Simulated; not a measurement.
# Preparing Li2O (Fm-3m) as a host crystal, part 3 of 4

Before any defect goes in: Li2O (Fm-3m) at rest, and how it screens a charge.

Plane-wave PAW DFPT, PBEsol; dielectric tensors, Born charges and zone-centre modes of the host; PAW set soft_1 (the session's first sound run).

So far, mean electronic dielectric tensor: step 2 (dielectric tensors of the host) 2.94.

## (4) Defect free supercell relaxed from displaced atoms

This step: plane-wave PAW DFT, PBEsol; relaxation of the defect-free supercell from random displacements, a test of the host's stability; PAW set soft_1.

The input, pristine.rattled/input.yaml:

```yaml
crystal:
  lattice:
    - [0.0, 6.8671892579, 6.8671892579]
    - [6.8671892579, 0.0, 6.8671892579]
    - [6.8671892579, 6.8671892579, 0.0]
  atoms:
    - { symbol: Li, position: [0.25, 0.25, 0.25] }
    - { symbol: Li, position: [0.0833333333, 0.0833333333, 0.0833333333] }
    - { symbol: O, position: [0.0, 0.0, 0.0] }
    - { symbol: Li, position: [0.25, 0.25, 0.5833333333] }
    - { symbol: Li, position: [0.0833333333, 0.0833333333, 0.4166666667] }
    - { symbol: O, position: [0.0, 0.0, 0.3333333333] }
    - { symbol: Li, position: [0.25, 0.25, 0.9166666667] }
    - { symbol: Li, position: [0.0833333333, 0.0833333333, 0.75] }
    - { symbol: O, position: [0.0, 0.0, 0.6666666667] }
    - { symbol: Li, position: [0.25, 0.5833333333, 0.25] }
    - { symbol: Li, position: [0.0833333333, 0.4166666667, 0.0833333333] }
    - { symbol: O, position: [0.0, 0.3333333333, 0.0] }
    - { symbol: Li, position: [0.25, 0.5833333333, 0.5833333333] }
    - { symbol: Li, position: [0.0833333333, 0.4166666667, 0.4166666667] }
    - { symbol: O, position: [0.0, 0.3333333333, 0.3333333333] }
    - { symbol: Li, position: [0.25, 0.5833333333, 0.9166666667] }
    - { symbol: Li, position: [0.0833333333, 0.4166666667, 0.75] }
    - { symbol: O, position: [0.0, 0.3333333333, 0.6666666667] }
    - { symbol: Li, position: [0.25, 0.9166666667, 0.25] }
    - { symbol: Li, position: [0.0833333333, 0.75, 0.0833333333] }
    - { symbol: O, position: [0.0, 0.6666666667, 0.0] }
    - { symbol: Li, position: [0.25, 0.9166666667, 0.5833333333] }
    - { symbol: Li, position: [0.0833333333, 0.75, 0.4166666667] }
    - { symbol: O, position: [0.0, 0.6666666667, 0.3333333333] }
    - { symbol: Li, position: [0.25, 0.9166666667, 0.9166666667] }
    - { symbol: Li, position: [0.0833333333, 0.75, 0.75] }
    - { symbol: O, position: [0.0, 0.6666666667, 0.6666666667] }
    - { symbol: Li, position: [0.5833333333, 0.25, 0.25] }
    - { symbol: Li, position: [0.4166666667, 0.0833333333, 0.0833333333] }
    - { symbol: O, position: [0.3333333333, 0.0, 0.0] }
    - { symbol: Li, position: [0.5833333333, 0.25, 0.5833333333] }
    - { symbol: Li, position: [0.4166666667, 0.0833333333, 0.4166666667] }
    - { symbol: O, position: [0.3333333333, 0.0, 0.3333333333] }
    - { symbol: Li, position: [0.5833333333, 0.25, 0.9166666667] }
    - { symbol: Li, position: [0.4166666667, 0.0833333333, 0.75] }
    - { symbol: O, position: [0.3333333333, 0.0, 0.6666666667] }
    - { symbol: Li, position: [0.5833333333, 0.5833333333, 0.25] }
    - { symbol: Li, position: [0.4166666667, 0.4166666667, 0.0833333333] }
    - { symbol: O, position: [0.3333333333, 0.3333333333, 0.0] }
    - { symbol: Li, position: [0.5833333333, 0.5833333333, 0.5833333333] }
    - { symbol: Li, position: [0.4166666667, 0.4166666667, 0.4166666667] }
    - { symbol: O, position: [0.3333333333, 0.3333333333, 0.3333333333] }
    - { symbol: Li, position: [0.5833333333, 0.5833333333, 0.9166666667] }
    - { symbol: Li, position: [0.4166666667, 0.4166666667, 0.75] }
    - { symbol: O, position: [0.3333333333, 0.3333333333, 0.6666666667] }
    - { symbol: Li, position: [0.5833333333, 0.9166666667, 0.25] }
    - { symbol: Li, position: [0.4166666667, 0.75, 0.0833333333] }
    - { symbol: O, position: [0.3333333333, 0.6666666667, 0.0] }
    - { symbol: Li, position: [0.5833333333, 0.9166666667, 0.5833333333] }
    - { symbol: Li, position: [0.4166666667, 0.75, 0.4166666667] }
    - { symbol: O, position: [0.3333333333, 0.6666666667, 0.3333333333] }
    - { symbol: Li, position: [0.5833333333, 0.9166666667, 0.9166666667] }
    - { symbol: Li, position: [0.4166666667, 0.75, 0.75] }
    - { symbol: O, position: [0.3333333333, 0.6666666667, 0.6666666667] }
    - { symbol: Li, position: [0.9166666667, 0.25, 0.25] }
    - { symbol: Li, position: [0.75, 0.0833333333, 0.0833333333] }
    - { symbol: O, position: [0.6666666667, 0.0, 0.0] }
    - { symbol: Li, position: [0.9166666667, 0.25, 0.5833333333] }
    - { symbol: Li, position: [0.75, 0.0833333333, 0.4166666667] }
    - { symbol: O, position: [0.6666666667, 0.0, 0.3333333333] }
    - { symbol: Li, position: [0.9166666667, 0.25, 0.9166666667] }
    - { symbol: Li, position: [0.75, 0.0833333333, 0.75] }
    - { symbol: O, position: [0.6666666667, 0.0, 0.6666666667] }
    - { symbol: Li, position: [0.9166666667, 0.5833333333, 0.25] }
    - { symbol: Li, position: [0.75, 0.4166666667, 0.0833333333] }
    - { symbol: O, position: [0.6666666667, 0.3333333333, 0.0] }
    - { symbol: Li, position: [0.9166666667, 0.5833333333, 0.5833333333] }
    - { symbol: Li, position: [0.75, 0.4166666667, 0.4166666667] }
    - { symbol: O, position: [0.6666666667, 0.3333333333, 0.3333333333] }
    - { symbol: Li, position: [0.9166666667, 0.5833333333, 0.9166666667] }
    - { symbol: Li, position: [0.75, 0.4166666667, 0.75] }
    - { symbol: O, position: [0.6666666667, 0.3333333333, 0.6666666667] }
    - { symbol: Li, position: [0.9166666667, 0.9166666667, 0.25] }
    - { symbol: Li, position: [0.75, 0.75, 0.0833333333] }
    - { symbol: O, position: [0.6666666667, 0.6666666667, 0.0] }
    - { symbol: Li, position: [0.9166666667, 0.9166666667, 0.5833333333] }
    - { symbol: Li, position: [0.75, 0.75, 0.4166666667] }
    - { symbol: O, position: [0.6666666667, 0.6666666667, 0.3333333333] }
    - { symbol: Li, position: [0.9166666667, 0.9166666667, 0.9166666667] }
    - { symbol: Li, position: [0.75, 0.75, 0.75] }
    - { symbol: O, position: [0.6666666667, 0.6666666667, 0.6666666667] }
basis:
  ecutwfc: 420
  xc_grid: 2
hamiltonian:
  xc: pbesol
  pseudopotentials: { kind: paw, paw: { folder: soft_1 }, xc_functional: pbe }
kpoints:
  mp_grid: { grid: [1, 1, 1] }
scf:
  occupations: { method: fermi_dirac, width: 0.01 }
  max_iter: 100
  lower_state_search: "off"
output:
  forces: true
relax:
  f_tol: 0.015
  max_steps: 120
  random_displacement: { amplitude: 0.06, seed: 8031 }
checkpoint:
  write: "../pristine.rattled.run"
  compress: false
  write_wavefunctions: false
  write_every: 100000
```

Started as:

```console
$ dft run input.yaml --threads 4 --pin off --max-ram 9420MiB --backend cpu --events-out ev --progress --plain --runs-dir out
```

Numbers of over 12 decimals in the logs are rounded to 6 here.

Output:

```text
[...]
Crystal: 81 atoms, lattice volume = 647.690 Å³
Basis set: ecut = 420 eV, 12627 PW (Γ), exchange–correlation on 144×144×144 points (8 copies of the dense FFT grid, shifted against one another)
Bands: 243, of which v1, the nominal top of the filled ones, is band 162 counted from 1 (161 counted from 0)
Symmetry: 1 space group operations
k-points: 1
[...]
SCF iter   1: F=—  HF=-26183.891311 eV  |F-HF|=—  |Δ(HF+E_count)|=         —  Δρ=4.97e-2  dr2=1.06e1  ethr=3.10e-3  ⟨swp⟩=5.0  Hψ=945  notcnv=0  defer=49
[...]
SCF iter   7: F=-26185.271965 eV  HF=-26185.271965 eV  |F-HF|=2.16e-7  |Δ(HF+E_count)|=   3.01e-6  Δρ=9.82e-6  dr2=5.79e-7  ethr=1.74e-9  ⟨swp⟩=3.0  Hψ=571  notcnv=0
SCF 1 converged in 7 iterations: F = -26185.271965 eV  dr2 = 5.79e-7
[...]
relax step   1: F+E_penalty+E_count = -26185.27196476 eV  Δ(F+E_penalty+E_count) = +0.000e0 eV  max|allowed force component| = 6.780e-1 eV/Å  Δτ_max = 0.0000 Å  (7 SCF iters, dr2 threshold 5.63e-6 eV, accepted)
[... the SCF cycles and remarks between the steps are left out from here to the last step ...]
relax step   2: F+E_penalty+E_count = -26185.83170028 eV  Δ(F+E_penalty+E_count) = -5.597e-1 eV  max|allowed force component| = 4.170e-1 eV/Å  Δτ_max = 0.0367 Å  (6 SCF iters, dr2 threshold 2.87e-5 eV, accepted)
relax step   3: F+E_penalty+E_count = -26186.20058659 eV  Δ(F+E_penalty+E_count) = -3.689e-1 eV  max|allowed force component| = 7.953e-3 eV/Å  Δτ_max = 0.0558 Å  (6 SCF iters, dr2 threshold 1.09e-5 eV, accepted)
iter 1 solved again at ethr=1.12e-10 eV; its pass at ethr=3.10e-3 eV (dr2=3.64e-7 eV) is discarded
[...]
SCF iter   6: F=-26186.200587 eV  HF=-26186.200587 eV  |F-HF|=3.64e-12  |Δ(HF+E_count)|=  1.82e-11  Δρ=1.81e-8  dr2=2.24e-12  ethr=1.00e-12  ⟨swp⟩=1.0  Hψ=416  notcnv=0
SCF 4 converged in 6 iterations: F = -26186.200587 eV  dr2 = 2.24e-12
relax step   4: F+E_penalty+E_count = -26186.20058673 eV  Δ(F+E_penalty+E_count) = -1.431e-7 eV  max|allowed force component| = 7.930e-3 eV/Å  Δτ_max = 0.0000 Å  (6 SCF iters, accepted)
SCF converged after 6 iterations
Free energy (F): -26186.200587 eV
[...]
Internal energy: -26186.200587 eV  (E = F + TS)
E sigma→0 (E₀):  -26186.200587 eV
Fermi energy:    5.647115 eV
[...]
--- Forces (eV/Å), atoms counted from 1 ---
  atom   1  Li     0.00194430    -0.00068910     0.00307534
  atom   2  Li     0.00010259     0.00403588    -0.00518517
  atom   3  O     -0.00150479    -0.00098899    -0.00232139
  atom   4  Li    -0.00290124     0.00175443     0.00067011
  atom   5  Li     0.00011773    -0.00312277     0.00416166
  atom   6  O      0.00070811     0.00113256    -0.00295972
  atom   7  Li     0.00359764    -0.00116672     0.00010839
  atom   8  Li     0.00115982    -0.00114969     0.00603108
  atom   9  O      0.00133431    -0.00095129     0.00189785
  atom  10  Li    -0.00282026    -0.00004744    -0.00781017
  atom  11  Li    -0.00220213     0.00081201    -0.00355760
  atom  12  O      0.00120261    -0.00008935     0.00178836
  atom  13  Li     0.00152526     0.00169948     0.00691841
  atom  14  Li     0.00200878    -0.00210188    -0.00508324
  atom  15  O      0.00141729    -0.00133473    -0.00103036
  atom  16  Li     0.00399146     0.00137611     0.00087900
  atom  17  Li     0.00396072     0.00047781     0.00584467
  atom  18  O     -0.00215460    -0.00000924     0.00126160
  atom  19  Li     0.00709437     0.00134212    -0.00224799
  atom  20  Li     0.00002731     0.00093857     0.00046090
  atom  21  O     -0.00187535     0.00070775    -0.00296801
  atom  22  Li    -0.00099881     0.00049047    -0.00668778
  atom  23  Li    -0.00265424    -0.00139856    -0.00237829
  atom  24  O     -0.00350156     0.00457146     0.00009760
  atom  25  Li    -0.00067810     0.00107973     0.00444532
  atom  26  Li    -0.00046305    -0.00187460    -0.00244488
  atom  27  O     -0.00103963    -0.00303640    -0.00124165
  atom  28  Li     0.00280055    -0.00099715    -0.00419784
  atom  29  Li     0.00194230     0.00152183    -0.00371643
  atom  30  O     -0.00210289     0.00039372     0.00540409
  atom  31  Li     0.00398084    -0.00720482     0.00035091
  atom  32  Li    -0.00223843    -0.00336138    -0.00476181
  atom  33  O      0.00057467     0.00456672    -0.00148281
  atom  34  Li    -0.00422985    -0.00140438    -0.00276873
  atom  35  Li     0.00098591    -0.00077780    -0.00230079
  atom  36  O     -0.00102229     0.00088650    -0.00133814
  atom  37  Li    -0.00388852     0.00291940     0.00303013
  atom  38  Li     0.00032668     0.00008253     0.00549699
  atom  39  O      0.00375431     0.00018198     0.00047220
  atom  40  Li    -0.00407885    -0.00151538     0.00014468
[...]
atom  70  Li    -0.00071157     0.00185709    -0.00047041
  atom  71  Li     0.00050551     0.00040153     0.00451167
  atom  72  O     -0.00248029    -0.00147231     0.00151057
  atom  73  Li     0.00396837     0.00230722    -0.00191746
  atom  74  Li     0.00416739     0.00154824     0.00068187
  atom  75  O     -0.00359418     0.00102350     0.00212210
  atom  76  Li    -0.00312601     0.00355635     0.00245504
  atom  77  Li    -0.00346411     0.00358846    -0.00430994
  atom  78  O      0.00019602    -0.00242330    -0.00252378
  atom  79  Li    -0.00297157    -0.00223478    -0.00005401
  atom  80  Li    -0.00238875    -0.00343434     0.00281010
  atom  81  O     -0.00006708    -0.00175753    -0.00008928
  max |Σ_I F_I| component: 2.90e-6 eV/Å
--- Relaxed structure (4 steps of the walk, 4 accepted, 0 SCFs on fresh bases) ---
  F+E_penalty+E_count = -26186.20058673 eV   max|allowed force component| = 7.930e-3 eV/Å
  atoms:
    - { symbol: Li, position: [0.250377, 0.249680, 0.251084] }
    - { symbol: Li, position: [0.083748, 0.083640, 0.084083] }
    - { symbol: O, position: [0.000373, 9.774352142811999e-6, 0.000977] }
    - { symbol: Li, position: [0.250273, 0.249933, 0.584382] }
    - { symbol: Li, position: [0.083835, 0.082941, 0.417715] }
    - { symbol: O, position: [0.000469, 6.31814512781598e-5, 0.334190] }
    - { symbol: Li, position: [0.250561, 0.250032, 0.917448] }
    - { symbol: Li, position: [0.083601, 0.083209, 0.751103] }
    - { symbol: O, position: [0.000486, 2.2861673215436628e-6, 0.667567] }
    - { symbol: Li, position: [0.250599, 0.583658, 0.250818] }
    - { symbol: Li, position: [0.083822, 0.416764, 0.084234] }
    - { symbol: O, position: [0.000427, 0.333341, 0.000940] }
    - { symbol: Li, position: [0.250118, 0.583074, 0.584502] }
    - { symbol: Li, position: [0.084090, 0.416857, 0.417344] }
    - { symbol: O, position: [0.000519, 0.333334, 0.334242] }
    - { symbol: Li, position: [0.250496, 0.583230, 0.917479] }
    - { symbol: Li, position: [0.083532, 0.416385, 0.751105] }
    - { symbol: O, position: [0.000371, 0.333326, 0.667628] }
    - { symbol: Li, position: [0.250649, 0.916614, 0.250574] }
    - { symbol: Li, position: [0.083747, 0.749850, 0.084301] }
    - { symbol: O, position: [0.000451, 0.666705, 0.000928] }
    - { symbol: Li, position: [0.250671, 0.916901, 0.584090] }
    - { symbol: Li, position: [0.083707, 0.750174, 0.417669] }
    - { symbol: O, position: [0.000383, 0.666813, 0.334235] }
    - { symbol: Li, position: [0.250271, 0.916624, 0.917764] }
    - { symbol: Li, position: [0.083896, 0.750200, 0.750788] }
    - { symbol: O, position: [0.000396, 0.666634, 0.667686] }
    - { symbol: Li, position: [0.583970, 0.250163, 0.250713] }
    - { symbol: Li, position: [0.417195, 0.083416, 0.084026] }
    - { symbol: O, position: [0.333792, -2.8550158600176845e-5, 0.000859] }
    - { symbol: Li, position: [0.583956, 0.249737, 0.584367] }
    - { symbol: Li, position: [0.417395, 0.083429, 0.417518] }
    - { symbol: O, position: [0.333781, -1.4388403976023367e-5, 0.334167] }
    - { symbol: Li, position: [0.583746, 0.250120, 0.917641] }
    - { symbol: Li, position: [0.417106, 0.083281, 0.750899] }
    - { symbol: O, position: [0.333771, -4.4716085436935504e-6, 0.667642] }
    - { symbol: Li, position: [0.583518, 0.583386, 0.251114] }
    - { symbol: Li, position: [0.416797, 0.416505, 0.084541] }
    - { symbol: O, position: [0.333823, 0.333285, 0.000846] }
    - { symbol: Li, position: [0.583758, 0.583552, 0.584315] }
    - { symbol: Li, position: [0.417106, 0.416441, 0.417770] }
    - { symbol: O, position: [0.333774, 0.333250, 0.334296] }
    - { symbol: Li, position: [0.583864, 0.582822, 0.917758] }
    - { symbol: Li, position: [0.417245, 0.416795, 0.750666] }
    - { symbol: O, position: [0.333765, 0.333273, 0.667629] }
    - { symbol: Li, position: [0.583492, 0.916475, 0.250966] }
    - { symbol: Li, position: [0.417502, 0.749979, 0.083929] }
    - { symbol: O, position: [0.333815, 0.666557, 0.000947] }
    - { symbol: Li, position: [0.583871, 0.916489, 0.584444] }
    - { symbol: Li, position: [0.416739, 0.749793, 0.417934] }
    - { symbol: O, position: [0.333738, 0.666645, 0.334317] }
    - { symbol: Li, position: [0.584003, 0.916840, 0.917324] }
    - { symbol: Li, position: [0.416979, 0.749939, 0.751195] }
    - { symbol: O, position: [0.333718, 0.666694, 0.667608] }
    - { symbol: Li, position: [0.917192, 0.250048, 0.251092] }
    - { symbol: Li, position: [0.750184, 0.083099, 0.084581] }
    - { symbol: O, position: [0.667103, -3.412975838612553e-7, 0.000876] }
    - { symbol: Li, position: [0.917492, 0.250200, 0.583772] }
    - { symbol: Li, position: [0.750371, 0.083368, 0.417517] }
    - { symbol: O, position: [0.667092, -4.014857103684655e-5, 0.334310] }
    - { symbol: Li, position: [0.916709, 0.249896, 0.917860] }
    - { symbol: Li, position: [0.750677, 0.083610, 0.750733] }
    - { symbol: O, position: [0.667217, -4.267469131141732e-5, 0.667544] }
    - { symbol: Li, position: [0.916966, 0.583258, 0.251158] }
    - { symbol: Li, position: [0.750686, 0.416790, 0.084267] }
    - { symbol: O, position: [0.667099, 0.333274, 0.001011] }
    - { symbol: Li, position: [0.916945, 0.583444, 0.584249] }
    - { symbol: Li, position: [0.750214, 0.416728, 0.417754] }
    - { symbol: O, position: [0.667124, 0.333353, 0.334290] }
    - { symbol: Li, position: [0.917292, 0.583407, 0.917454] }
    - { symbol: Li, position: [0.750493, 0.416508, 0.750861] }
    - { symbol: O, position: [0.667136, 0.333369, 0.667596] }
    - { symbol: Li, position: [0.917303, 0.916728, 0.250722] }
    - { symbol: Li, position: [0.750466, 0.749850, 0.084240] }
    - { symbol: O, position: [0.667101, 0.666643, 0.000987] }
    - { symbol: Li, position: [0.916831, 0.916682, 0.584398] }
    - { symbol: Li, position: [0.750381, 0.750329, 0.417427] }
    - { symbol: O, position: [0.667051, 0.666663, 0.334334] }
    - { symbol: Li, position: [0.917013, 0.916632, 0.917749] }
    - { symbol: Li, position: [0.750365, 0.749755, 0.751233] }
    - { symbol: O, position: [0.667089, 0.666606, 0.667707] }
```

Elapsed: 11 s, on 4 threads of Arm Neoverse V2, shared host; peak memory 0.84 GiB.

The steps of the relaxation:

| step | energy less that of the first step (eV) | largest force component (eV/Å) |
| --- | --- | --- |
| 1 | 0.0000 | 0.6780 |
| 2 | -0.5597 | 0.4170 |
| 3 | -0.9286 | 0.0080 |
| 4 | -0.9286 | 0.0079 |

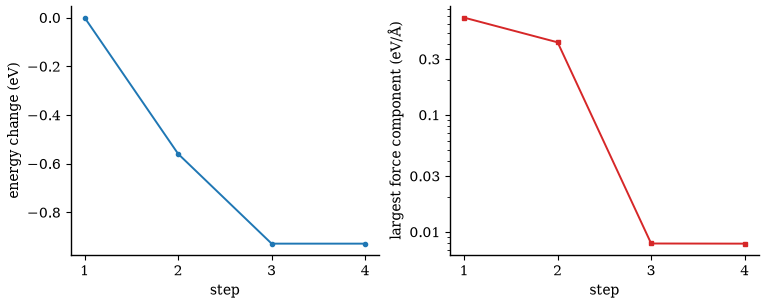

Energy and largest force along the relaxation.

The relaxation ends 11 meV an atom lower than the displaced start, with a largest force component of 0.0079 eV/Å.

## (5) Host on a dense mesh

This step: plane-wave PAW DFT, PBEsol; single point of the defect-free host, a test of the k-point sampling; PAW set soft_1.

System of this step: Li2O (Fm-3m). The structure is cubic, space group Fm-3m (No. 225). The conventional cell has a = 4.578 Å, b = 4.578 Å, c = 4.578 Å, α = 90.00°, β = 90.00°, γ = 90.00°. Nearest to Li lie 4 O at 1.98 Å. O has 8 Li at 1.98 Å nearest. Farther neighbours and most contacts between anions are not listed.

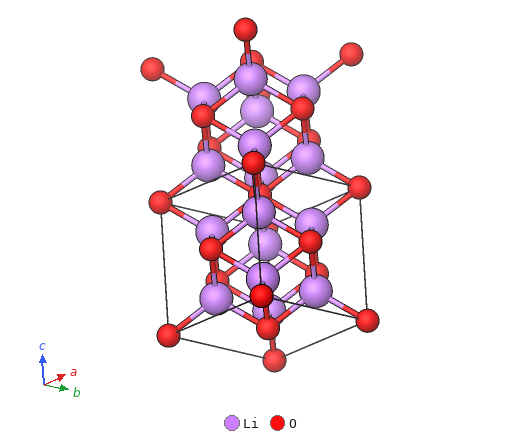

The cell of this step (lithium purple, oxygen red). 1×1×2 conventional cells are drawn. Some periodic images of atoms are drawn too.

The input, dense/input.yaml:

```yaml
crystal:
  lattice:
    - [0.0, 2.289063086, 2.289063086]
    - [2.289063086, 0.0, 2.289063086]
    - [2.289063086, 2.289063086, 0.0]
  atoms:
    - { symbol: Li, position: [0.75, 0.75, 0.75] }
    - { symbol: Li, position: [0.25, 0.25, 0.25] }
    - { symbol: O, position: [0.0, 0.0, 0.0] }
basis:
  ecutwfc: 420
  xc_grid: 2
hamiltonian:
  xc: pbesol
  pseudopotentials: { kind: paw, paw: { folder: soft_1 }, xc_functional: pbe }
kpoints:
  mp_grid: { grid: [10, 10, 10] }
scf:
  occupations: { method: fermi_dirac, width: 0.01 }
  max_iter: 100
  lower_state_search: "off"
checkpoint:
  write: "../dense.run"
  compress: false
  write_wavefunctions: false
  write_every: 100000
```

Output:

```text
[...]
Crystal: 3 atoms, lattice volume = 23.989 Å³
Basis set: ecut = 420 eV, 459 PW (Γ), exchange–correlation on 48×48×48 points (8 copies of the dense FFT grid, shifted against one another)
Bands: 10, of which v1, the nominal top of the filled ones, is band 6 counted from 1 (5 counted from 0)
Symmetry: 48 space group operations
[...]
k-points: 47 of 1000
[...]
SCF iter   1: F=—  HF=-969.829073 eV  |F-HF|=—  |Δ(HF+E_count)|=         —  Δρ=4.95e-2  dr2=3.72e-1  ethr=3.10e-3  ⟨swp⟩=5.4  Hψ=2626  notcnv=0
[...]
SCF iter   6: F=-969.885048 eV  HF=-969.885048 eV  |F-HF|=3.83e-10  |Δ(HF+E_count)|=   1.19e-8  Δρ=2.70e-6  dr2=1.65e-9  ethr=8.33e-10  ⟨swp⟩=2.0  Hψ=928  notcnv=0
SCF 1 converged in 6 iterations: F = -969.885048 eV  dr2 = 1.65e-9
[...]
SCF converged after 6 iterations
Free energy (F): -969.885048 eV
[...]
Internal energy: -969.885048 eV  (E = F + TS)
E sigma→0 (E₀):  -969.885048 eV
Fermi energy:    5.387727 eV
[...]
```

Run time: 0.26 s. Hardware: 4 threads; peak memory 0.25 GiB.

[end of part 3 of 4]

[Logs are printed without paths, hosts, clocks, repeated set-up lines and the standing remarks that a program may print on its own settings, such as how far it seeks lower states.]

[Hosts, paths, dates, database ids (printed as entryN), source tags and the programs' standing remarks are cut or masked in the printed files.]

[Runs of the host that timed out are not shown.]

[For some hosts the program warned that the k-mesh of the response run may be too coarse for force constants and the static dielectric constant; such warnings are not always shown.]
